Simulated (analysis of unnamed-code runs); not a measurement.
# Polaron hop: hole on Cl in SrCl₂

In SrCl₂ (Fm3̄m) one electron was removed, and the hole traps itself on a Cl atom with the lattice distorted round it. The picture follows the energy (PBEsol+U, 81 atoms) while all atoms move in a straight line from the structure with the hole on one atom to that with it on another, 3.5 Å away, keeping the lowest state found at each point.

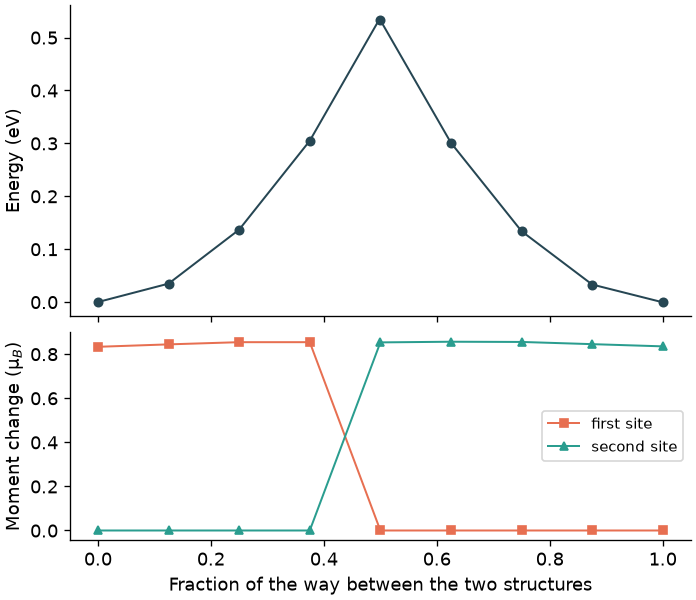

The energy rises to about 0.53 eV, where the state with the hole on the first atom crosses that with it on the second, 0.50 of the way along, and both ends are alike. At the start the hole sits on the first Cl atom, whose moment differs from that in the host by 0.83 μB; at the end it sits on the second. The straight line between the structures isn't the lowest path, and only a few of its points were run, so this is a rough figure for the barrier. Both the trapping and the barrier depend on the U that was chosen. A hole shared by two neighbouring anions wasn't compared.

Values given without a source come from calculations.

Measured cost of this study's runs, whether or not they are used above (SrCl2, 81 atoms, k-mesh 1×1×1, cutoff 420 eV), all on 8 threads of Arm Neoverse V2, shared host:

| run | level | charge | runs | wall time |
| --- | --- | --- | --- | --- |
| relaxation of atoms | PBEsol+U | 0 | 1 | 46 s |
| relaxation of atoms | PBEsol+U, spin-polarised | +1 | 2 | 12 min each |
| SCF, from a saved state | PBEsol+U, spin-polarised | +1 | 10 | 49 s to 10 min each |
| SCF | PBEsol+U, spin-polarised | +1 | 1 | 96 s |

Each time is that of one step. Some steps read the files of earlier runs, which need not all be listed here.
